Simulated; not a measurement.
# ZnRe: energies, forces and stress near the listed structure

How do energy, forces, pressure and gap of ZnRe change under random distortions, further strains and shifts, swapped elements? Each case is one self-consistent run.

Method: DFT PBEsol, scalar-relativistic, plane waves, PAW.

## Step 1: The starting structure

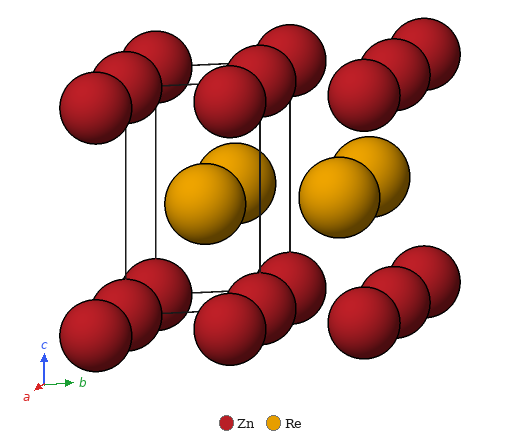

Start, viewed slightly off an axis; zinc red, rhenium amber. 2×2×1 cells are drawn. Atoms on the faces are drawn again on the opposite ones.

Coordinates:

```cif
data_structure
_symmetry_space_group_name_H-M 'P 1'
_symmetry_Int_Tables_number 1
_cell_length_a 2.7482
_cell_length_b 2.7482
_cell_length_c 4.4941
_cell_angle_alpha 90.000
_cell_angle_beta 90.000
_cell_angle_gamma 120.000
_cell_volume 29.39
loop_
_atom_site_label
_atom_site_type_symbol
_atom_site_fract_x
_atom_site_fract_y
_atom_site_fract_z
_atom_site_occupancy
Zn1 Zn 0.00000 0.00000 0.00000 1
Re1 Re 0.33333 0.66667 0.50000 1
```

The structure comes from the Materials Project (structure only).

## Step 2: A distortion of lower symmetry

What differs from the listed cell: strain xx, yy, zz, yz, xz, xy = -2.3, -2.3, +0.7, +0.0, +0.0, +0.0 %; atoms moved by 0.15 Å root mean square, at most 0.15 Å.

The input, input.yaml:

```yaml
crystal:
  lattice:
    - [2.6847894643, 0.0, 0.0]
    - [-1.3423947321, 2.3250958799, 0.0]
    - [0.0, 0.0, 4.5251649367]
  atoms:
    - { symbol: Zn, position: [0.0, 0.0, -0.0333773469] }
    - { symbol: Re, position: [0.33333333, 0.66666667, 0.5333773469] }
basis:
  ecutwfc: 420
kpoints:
  mp_grid: { grid: [18, 18, 10] }
hamiltonian:
  xc: pbesol
scf:
  occupations: { method: gaussian, width: 0.1 }
output:
  forces: true
  stress: true
  eigenvalues: true
```

The program printed, shortened:

```text
Warning: RAYON_NUM_THREADS=1 ignored (pool sized by the plan → 1); use --threads N
[...]
Pseudopotentials: kind: paw
Pseudopotential: Zn, paw, valence charge 12, recommended cutoff 420 eV (normal), Zn.paw
Pseudopotential: Re, paw, valence charge 15, recommended cutoff 420 eV (normal), Re.paw
Functional definition: PBEsol
[...]
Crystal: 2 atoms, lattice volume = 28.248 Å³
Basis set: ecut = 420 eV, 549 PW (Γ), exchange–correlation on 36×36×64 points (8 copies of the dense FFT grid, shifted against one another)
Bands: 18, of which v1, the nominal top of the filled ones, is band 14 counted from 1 (13 counted from 0)
Symmetry: 6 space group operations
Space group: P3m1 (ITA 156), of the structure as read, at distance tolerance 3.0e-5 Å
k-points: 330 of 3240 (time reversal used)
[...]
SCF iter   1: F=—  HF=-14017.203184 eV  |F-HF|=—  |Δ(HF+E_count)|=         —  Δρ=8.43e-3  dr2=3.03e-2  ethr=1.77e-3  ⟨swp⟩=5.0  Hψ=29341  notcnv=0
[...]
SCF iter   7: F=-14017.195542 eV  HF=-14017.195542 eV  |F-HF|=9.71e-9  |Δ(HF+E_count)|=   2.14e-7  Δρ=5.81e-6  dr2=1.31e-8  ethr=3.70e-10  ⟨swp⟩=4.1  Hψ=25823  notcnv=0
[...]
SCF converged after 7 iterations
Free energy (F): -14017.195542 eV
[...]
E sigma→0 (E₀):  -14017.192891 eV
Entropy (-TS):   -0.005303 eV (-2.651 meV/atom)
Fermi energy:    18.410815 eV
[...]
--- Forces (eV/Å), atoms counted from 1 ---
  atom   1  Zn    -0.00000000     0.00000000     3.24846322
  atom   2  Re     0.00000000    -0.00000000    -3.24840778
[...]
--- Stress (GPa, compression-positive) ---
       11.334321       0.000000      -0.000000
        0.000000      11.334321       0.000000
        0.000000       0.000000      10.127969
  P = ⅓ Tr σ = 10.9322 GPa (109.322 kbar)
--- Band table (eV; the first three rows and the last of 330) ---
  k-point 0: bands = ["-61.5825", "-23.6459", "-22.8362", "-22.8362", "7.7533", "10.0961", "10.8963", "10.8963", "11.2811", "11.2811", "13.0824", "16.7910", "17.0587", "17.0587", "20.3606", "20.3606", "22.5837", "32.5106"]
[...]
```

Run time: 25 s. Hardware: 1 thread of an Arm CPU, shared host; peak memory 0.45 GiB.

## Step 3: A random distortion, cell strained

What differs from the listed cell: strain xx, yy, zz, yz, xz, xy = -1.8, -3.6, +0.3, +1.2, -0.5, +0.4 %; atoms moved by 0.15 Å root mean square, at most 0.15 Å.

The input, input.yaml:

```yaml
crystal:
  lattice:
    - [2.6998222187, 0.0120921607, -0.0132738946]
    - [-1.3394389909, 2.2893708641, 0.0348640663]
    - [-0.0217063388, 0.0532996228, 4.5094357057]
  atoms:
    - { symbol: Zn, position: [0.0127082267, 0.0597514255, -0.0015887617] }
    - { symbol: Re, position: [0.3206251033, 0.6069152445, 0.5015887617] }
basis:
  ecutwfc: 420
kpoints:
  mp_grid: { grid: [16, 16, 8] }
hamiltonian:
  xc: pbesol
scf:
  occupations: { method: gaussian, width: 0.1 }
output:
  forces: true
  stress: true
  eigenvalues: true
```

The program printed, shortened:

```text
Warning: RAYON_NUM_THREADS=1 ignored (pool sized by the plan → 1); use --threads N
[...]
Pseudopotentials: kind: paw
Pseudopotential: Zn, paw, valence charge 12, recommended cutoff 420 eV (normal), Zn.paw
Pseudopotential: Re, paw, valence charge 15, recommended cutoff 420 eV (normal), Re.paw
Functional definition: PBEsol
[...]
Crystal: 2 atoms, lattice volume = 27.941 Å³
Basis set: ecut = 420 eV, 549 PW (Γ), exchange–correlation on 40×36×64 points (8 copies of the dense FFT grid, shifted against one another)
Bands: 18, of which v1, the nominal top of the filled ones, is band 14 counted from 1 (13 counted from 0)
Symmetry: 1 space group operations
Space group: P1 (ITA 1), of the structure as read, at distance tolerance 3.0e-5 Å
k-points: 1028 of 2048 (time reversal used)
[...]
SCF iter   1: F=—  HF=-14017.558195 eV  |F-HF|=—  |Δ(HF+E_count)|=         —  Δρ=8.71e-3  dr2=4.07e-2  ethr=1.77e-3  ⟨swp⟩=5.0  Hψ=91172  notcnv=0
[...]
SCF iter   7: F=-14017.548980 eV  HF=-14017.548980 eV  |F-HF|=2.68e-8  |Δ(HF+E_count)|=   1.33e-7  Δρ=9.94e-6  dr2=3.71e-8  ethr=3.70e-10  ⟨swp⟩=4.1  Hψ=80368  notcnv=0
[...]
SCF converged after 7 iterations
Free energy (F): -14017.548980 eV
[...]
E sigma→0 (E₀):  -14017.545719 eV
Entropy (-TS):   -0.006520 eV (-3.260 meV/atom)
Fermi energy:    18.707956 eV
[...]
--- Forces (eV/Å), atoms counted from 1 ---
  atom   1  Zn     0.04473298    -0.62304649     0.28075334
  atom   2  Re    -0.04473268     0.62304897    -0.28083393
[...]
--- Stress (GPa, compression-positive) ---
        4.491914      -0.463155      -0.098941
       -0.463155      11.188977      -2.475035
       -0.098941      -2.475035      -0.098299
  P = ⅓ Tr σ = 5.1942 GPa (51.942 kbar)
--- Band table (eV; the first three rows and the last of 1028) ---
  k-point 0: bands = ["-61.3240", "-23.3850", "-22.5694", "-22.5119", "7.9879", "10.5024", "11.1954", "11.2762", "11.6419", "11.7227", "13.1812", "16.7744", "17.0936", "17.6436", "20.6241", "20.7852", "23.2878", "32.8207"]
[...]
```

It took 82 s on 1 thread of an Arm CPU, shared host; peak memory 0.78 GiB.

## Step 4: A change within a subgroup

Against the listed cell: strain xx, yy, zz, yz, xz, xy = -1.2, -1.2, +7.8, +0.0, +0.0, +0.0 %; atoms moved by 0.10 Å root mean square, at most 0.10 Å.

The input, input.yaml:

```yaml
crystal:
  lattice:
    - [2.7158443316, 0.0, 0.0]
    - [-1.3579221658, 2.3519901839, 0.0]
    - [0.0, 0.0, 4.8455918425]
  atoms:
    - { symbol: Zn, position: [0.0, 0.0, 0.0222515646] }
    - { symbol: Re, position: [0.33333333, 0.66666667, 0.4777484354] }
basis:
  ecutwfc: 420
kpoints:
  mp_grid: { grid: [15, 15, 8] }
hamiltonian:
  xc: pbesol
scf:
  occupations: { method: gaussian, width: 0.1 }
output:
  forces: true
  stress: true
  eigenvalues: true
```

The program printed, shortened:

```text
Warning: RAYON_NUM_THREADS=1 ignored (pool sized by the plan → 1); use --threads N
[...]
Pseudopotentials: kind: paw
Pseudopotential: Zn, paw, valence charge 12, recommended cutoff 420 eV (normal), Zn.paw
Pseudopotential: Re, paw, valence charge 15, recommended cutoff 420 eV (normal), Re.paw
Functional definition: PBEsol
[...]
Crystal: 2 atoms, lattice volume = 30.952 Å³
Basis set: ecut = 420 eV, 599 PW (Γ), exchange–correlation on 40×40×72 points (8 copies of the dense FFT grid, shifted against one another)
Bands: 18, of which v1, the nominal top of the filled ones, is band 14 counted from 1 (13 counted from 0)
Symmetry: 6 space group operations
Space group: P3m1 (ITA 156), of the structure as read, at distance tolerance 3.1e-5 Å
k-points: 192 of 1800 (time reversal used)
[...]
SCF iter   1: F=—  HF=-14017.315215 eV  |F-HF|=—  |Δ(HF+E_count)|=         —  Δρ=8.37e-3  dr2=3.36e-2  ethr=1.77e-3  ⟨swp⟩=5.0  Hψ=16573  notcnv=0
[...]
SCF iter   8: F=-14017.308309 eV  HF=-14017.308309 eV  |F-HF|=7.42e-10  |Δ(HF+E_count)|=   1.79e-8  Δρ=1.82e-6  dr2=1.08e-9  ethr=3.70e-10  ⟨swp⟩=5.0  Hψ=12317  notcnv=0
[...]
SCF converged after 8 iterations
Free energy (F): -14017.308309 eV
[...]
E sigma→0 (E₀):  -14017.303385 eV
Entropy (-TS):   -0.009848 eV (-4.924 meV/atom)
Fermi energy:    16.470424 eV
[...]
--- Forces (eV/Å), atoms counted from 1 ---
  atom   1  Zn    -0.00000000    -0.00000000    -0.99646359
  atom   2  Re     0.00000000     0.00000000     0.99646892
[...]
--- Stress (GPa, compression-positive) ---
       -6.972867       0.000000      -0.000000
        0.000000      -6.972867       0.000000
       -0.000000       0.000000     -20.343971
  P = ⅓ Tr σ = -11.4299 GPa (-114.299 kbar)
--- Band table (eV; the first three rows and the last of 192) ---
  k-point 0: bands = ["-63.5859", "-25.5826", "-24.8562", "-24.8562", "6.5020", "8.5928", "9.2213", "9.2213", "9.6563", "9.6563", "11.1184", "14.4485", "15.2638", "15.2638", "18.4036", "18.4036", "19.3255", "30.7703"]
[...]
```

Run time: 16 s. Hardware: 1 thread of an Arm CPU, shared host; peak memory 0.4 GiB.

## Step 5: A change within a subgroup

The change: strain xx, yy, zz, yz, xz, xy = -6.9, -2.2, -2.7, +0.6, +1.0, -4.0 %; atoms moved by 0.10 Å root mean square, at most 0.10 Å.

The input, input.yaml:

```yaml
crystal:
  lattice:
    - [2.5596081188, -0.1099287337, 0.0285539886]
    - [-1.3750051354, 2.381583464, 3.1671e-06]
    - [0.0466933457, 0.026964396, 4.3743440818]
  atoms:
    - { symbol: Zn, position: [0.0041152949, 0.0020576474, 0.022144575] }
    - { symbol: Re, position: [0.3292180351, 0.6646090226, 0.477855425] }
basis:
  ecutwfc: 420
kpoints:
  mp_grid: { grid: [16, 16, 8] }
hamiltonian:
  xc: pbesol
scf:
  occupations: { method: gaussian, width: 0.1 }
output:
  forces: true
  stress: true
  eigenvalues: true
```

The program printed, shortened:

```text
Warning: the atoms were moved onto the symmetric positions of the space group found under crystal.symmetry.tolerance 1.0e-5 (fractional; no operation is sought that the atoms, as they stand in a round, miss by more than twice it, and no atom is moved by as much as it), and the run uses [...]
Warning: RAYON_NUM_THREADS=1 ignored (pool sized by the plan → 1); use --threads N
[...]
Pseudopotentials: kind: paw
Pseudopotential: Zn, paw, valence charge 12, recommended cutoff 420 eV (normal), Zn.paw
Pseudopotential: Re, paw, valence charge 15, recommended cutoff 420 eV (normal), Re.paw
Functional definition: PBEsol
[...]
Crystal: 2 atoms, lattice volume = 26.000 Å³
Basis set: ecut = 420 eV, 523 PW (Γ), exchange–correlation on 36×40×60 points (8 copies of the dense FFT grid, shifted against one another)
Bands: 18, of which v1, the nominal top of the filled ones, is band 14 counted from 1 (13 counted from 0)
Symmetry: 2 space group operations
Space group: Cm (ITA 8), of the structure as read, at distance tolerance 3.0e-5 Å
k-points: 554 of 2048 (time reversal used)
[...]
SCF iter   1: F=—  HF=-14017.159224 eV  |F-HF|=—  |Δ(HF+E_count)|=         —  Δρ=9.52e-3  dr2=2.99e-2  ethr=1.77e-3  ⟨swp⟩=5.0  Hψ=49826  notcnv=0
[...]
SCF iter   7: F=-14017.150775 eV  HF=-14017.150775 eV  |F-HF|=4.40e-10  |Δ(HF+E_count)|=   3.23e-8  Δρ=1.32e-5  dr2=1.82e-8  ethr=3.70e-10  ⟨swp⟩=6.1  Hψ=44746  notcnv=0
[...]
SCF converged after 7 iterations
Free energy (F): -14017.150775 eV
[...]
E sigma→0 (E₀):  -14017.147373 eV
Entropy (-TS):   -0.006805 eV (-3.402 meV/atom)
Fermi energy:    20.453169 eV
[...]
--- Forces (eV/Å), atoms counted from 1 ---
  atom   1  Zn     0.31406462     0.18132527    -2.88059216
  atom   2  Re    -0.31406372    -0.18132475     2.88057426
[...]
--- Stress (GPa, compression-positive) ---
       38.752263       6.293761      -3.855291
        6.293761      31.484855      -2.225854
       -3.855293      -2.225855      23.885074
  P = ⅓ Tr σ = 31.3741 GPa (313.741 kbar)
--- Band table (eV; the first three rows and the last of 554) ---
  k-point 0: bands = ["-59.5935", "-21.6732", "-20.8161", "-20.6540", "9.0839", "11.7116", "12.4284", "12.8826", "13.0750", "13.1464", "14.6979", "17.6189", "18.5602", "20.1841", "22.3195", "22.8618", "25.5057", "34.6073"]
[...]
```

It took 41 s on 1 thread, shared host; peak memory 0.55 GiB.

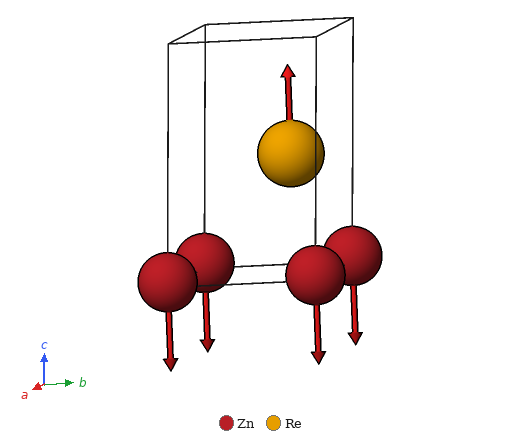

The distorted cell with the forces as red arrows; the longest stands for 2.90 eV/Å.

## Step 6: A change within the space group

The change: strain xx, yy, zz, yz, xz, xy = +1.1, +1.1, +7.1, +0.0, +0.0, +0.0 %.

The input, input.yaml:

```yaml
crystal:
  lattice:
    - [2.7789434248, 0.0, 0.0]
    - [-1.3894717123, 2.4066356016, 0.0]
    - [0.0, 0.0, 4.8139536179]
  atoms:
    - { symbol: Zn, position: [0.0, 0.0, 0.0] }
    - { symbol: Re, position: [0.33333333, 0.66666667, 0.5] }
basis:
  ecutwfc: 420
kpoints:
  mp_grid: { grid: [18, 18, 10] }
hamiltonian:
  xc: pbesol
scf:
  occupations: { method: gaussian, width: 0.1 }
output:
  forces: true
  stress: true
  eigenvalues: true
  populations: true
```

The program printed, shortened:

```text
Warning: RAYON_NUM_THREADS=1 ignored (pool sized by the plan → 1); use --threads N
[...]
Pseudopotentials: kind: paw
Pseudopotential: Zn, paw, valence charge 12, recommended cutoff 420 eV (normal), Zn.paw
Pseudopotential: Re, paw, valence charge 15, recommended cutoff 420 eV (normal), Re.paw
Functional definition: PBEsol
[...]
Crystal: 2 atoms, lattice volume = 32.195 Å³
Basis set: ecut = 420 eV, 641 PW (Γ), exchange–correlation on 40×40×72 points (8 copies of the dense FFT grid, shifted against one another)
Bands: 18, of which v1, the nominal top of the filled ones, is band 14 counted from 1 (13 counted from 0)
Symmetry: 12 space group operations
Space group: P-6m2 (ITA 187), of the structure as read, at distance tolerance 3.2e-5 Å
k-points: 222 of 3240 (time reversal used)
[...]
SCF converged after 7 iterations
Free energy (F): -14017.323548 eV
[...]
E sigma→0 (E₀):  -14017.320569 eV
Entropy (-TS):   -0.005959 eV (-2.979 meV/atom)
Fermi energy:    15.647311 eV
[...]
--- Forces (eV/Å), atoms counted from 1 ---
  atom   1  Zn     0.00000000    -0.00000000     0.00000000
  atom   2  Re    -0.00000000     0.00000000     0.00000000
[...]
--- Stress (GPa, compression-positive) ---
      -19.518853       0.000000       0.000000
        0.000000     -19.518853       0.000000
        0.000000       0.000000     -26.892439
  P = ⅓ Tr σ = -21.9767 GPa (-219.767 kbar)
--- Band table (eV; the first three rows and the last of 222) ---
  k-point 0: bands = ["-64.4389", "-26.4014", "-25.7835", "-25.7835", "6.0457", "8.0659", "8.5805", "8.5805", "8.9806", "8.9806", "10.6420", "13.8449", "14.5490", "14.5490", "17.3582", "17.3582", "18.8731", "29.7873"]
[...]
--- Löwdin populations: 2 sites ---
  site symbol       q [e]
     0     Zn     11.1428
     1     Re     15.2454
  spilling = 0.022662 (of n_electrons = 27.000000)
```

It took 26 s on 1 thread of an Arm CPU, shared host; peak memory 0.41 GiB.

By site:

```
atom  Löwdin electrons
 Zn1             11.14
 Re2             15.25
```

The Löwdin counts miss 0.61 of the 27 electrons, which the atomic orbitals do not span, so they are no charges.

## Step 7: One element swapped, cell strained: Re → Ir, first probe

Against the listed cell: Ir takes all sites of Re, and lengths are scaled by 0.978 as a first guess of the size; strain xx, yy, zz, yz, xz, xy = +6.8, +6.8, -2.2, +0.0, +0.0, +0.0 %.

The input, input.yaml:

```yaml
crystal:
  lattice:
    - [2.8697025806, 0.0, 0.0]
    - [-1.4348512902, 2.4852353361, 0.0]
    - [0.0, 0.0, 4.2971483742]
  atoms:
    - { symbol: Zn, position: [0.0, 0.0, 0.0] }
    - { symbol: Ir, position: [0.33333333, 0.66666667, 0.5] }
basis:
  ecutwfc: 420
kpoints:
  mp_grid: { grid: [9, 9, 4] }
hamiltonian:
  xc: pbesol
scf:
  occupations: { method: gaussian, width: 0.1 }
output:
  forces: true
  stress: true
  eigenvalues: true
```

The program printed, shortened:

```text
[...]
SCF converged after 6 iterations
Free energy (F): -15080.043409 eV
[...]
E sigma→0 (E₀):  -15080.038282 eV
Entropy (-TS):   -0.010253 eV (-5.127 meV/atom)
Fermi energy:    16.161314 eV
[...]
--- Forces (eV/Å), atoms counted from 1 ---
  atom   1  Zn    -0.00000000     0.00000000     0.00000000
  atom   2  Ir     0.00000000    -0.00000000     0.00000000
[...]
--- Stress (GPa, compression-positive) ---
      -21.240766       0.000000      -0.000000
        0.000000     -21.240766       0.000000
       -0.000000       0.000000     -18.992696
  P = ⅓ Tr σ = -20.4914 GPa (-204.914 kbar)
--- Band table (eV; the first three rows and the last of 36) ---
  k-point 0: bands = ["-75.5166", "-32.2938", "-32.2938", "-32.1339", "6.5906", "8.9574", "9.5245", "9.5245", "9.8158", "9.8158", "11.7937", "13.9118", "13.9118", "15.8042", "16.1535", "16.1535", "21.1386", "30.5283", "31.7739"]
[...]
```

It took 3.6 s on 1 thread of an Arm CPU, shared host; peak memory 0.3 GiB.

## Step 8: Substitution of an element, cell strained: Re → Ir

Edit input.yaml of step 7 so:

```diff
@@ -11,3 +11,3 @@
 kpoints:
-  mp_grid: { grid: [9, 9, 4] }
+  mp_grid: { grid: [18, 18, 10] }
 hamiltonian:
```

The program printed, shortened:

```text
Warning: RAYON_NUM_THREADS=1 ignored (pool sized by the plan → 1); use --threads N
[...]
Pseudopotentials: kind: paw
Pseudopotential: Zn, paw, valence charge 12, recommended cutoff 420 eV (normal), Zn.paw
Pseudopotential: Ir, paw, valence charge 17, recommended cutoff 420 eV (normal), Ir.paw
Functional definition: PBEsol
[...]
Crystal: 2 atoms, lattice volume = 30.647 Å³
Basis set: ecut = 420 eV, 579 PW (Γ), exchange–correlation on 40×40×60 points (8 copies of the dense FFT grid, shifted against one another)
Bands: 19, of which v1, the nominal top of the filled ones, is band 15 counted from 1 (14 counted from 0)
Symmetry: 12 space group operations
Space group: P-6m2 (ITA 187), of the structure as read, at distance tolerance 3.1e-5 Å
k-points: 222 of 3240 (time reversal used)
[...]
SCF iter   1: F=—  HF=-15080.040629 eV  |F-HF|=—  |Δ(HF+E_count)|=         —  Δρ=6.89e-3  dr2=1.54e-2  ethr=1.77e-3  ⟨swp⟩=4.9  Hψ=17919  notcnv=0
[...]
SCF iter   6: F=-15080.038429 eV  HF=-15080.038429 eV  |F-HF|=2.36e-8  |Δ(HF+E_count)|=   3.97e-7  Δρ=1.33e-5  dr2=4.42e-8  ethr=3.45e-10  ⟨swp⟩=5.9  Hψ=18284  notcnv=0
[...]
SCF converged after 6 iterations
Free energy (F): -15080.038429 eV
[...]
E sigma→0 (E₀):  -15080.034815 eV
Entropy (-TS):   -0.007229 eV (-3.615 meV/atom)
Fermi energy:    16.243567 eV
[...]
--- Forces (eV/Å), atoms counted from 1 ---
  atom   1  Zn    -0.00000000     0.00000000     0.00000000
  atom   2  Ir     0.00000000    -0.00000000     0.00000000
[...]
--- Stress (GPa, compression-positive) ---
      -20.404916       0.000000      -0.000000
        0.000000     -20.404916       0.000000
       -0.000000       0.000000     -20.245935
  P = ⅓ Tr σ = -20.3519 GPa (-203.519 kbar)
--- Band table (eV; the first three rows and the last of 222) ---
  k-point 0: bands = ["-75.4526", "-32.2149", "-32.2149", "-32.1057", "6.5868", "8.9182", "9.4612", "9.4612", "9.7628", "9.7628", "11.8165", "13.9911", "13.9911", "15.7993", "16.1941", "16.1941", "21.1281", "30.5787", "31.7376"]
[...]
```

It took 18 s on 1 thread of an Arm CPU, shared host; peak memory 0.41 GiB.

## Step 9: Summary of results

| step | case | energy (meV/atom) | pressure (GPa) | largest force (eV/Å) | gap on the mesh (eV) |
| --- | --- | --- | --- | --- | --- |
| 2 | a distortion of lower symmetry | +0.0 | 10.9 | 3.25 | 0.00 |
| 3 | a random distortion, cell strained | -176.4* | 5.2 | 0.68 | 0.00 |
| 4 | a change within a subgroup | -55.2* | -11.4 | 1.00 | 0.00 |
| 5 | a change within a subgroup | +22.8* | 31.4 | 2.90 | 0.00 |
| 6 | a change within the space group | -63.8 | -22.0 | 0.00 | 0.00 |
| 8 | substitution of an element, cell strained: Re → Ir | n/a | -20.4 | 0.00 | 0.00 |

Energies are counted from step 2, with the smearing taken to zero; a star marks another k mesh, which can shift energies by itself, so starred rows don't rank against the others. Other atoms or functionals have another zero of energy (n/a). A gap of 0.00 means none on the mesh at this level.

In words: Among the distorted cells of the listed formula and level the largest force, 3.25 eV/Å, comes in step 2, shared by 2 atoms. The pressure is 31.4 GPa in the smallest cell and -22.0 GPa in the largest; between them shape and moved atoms count too. The distorted cells of the listed formula and level show no gap on the mesh. Spin-orbit coupling is left out for Ir, Re.
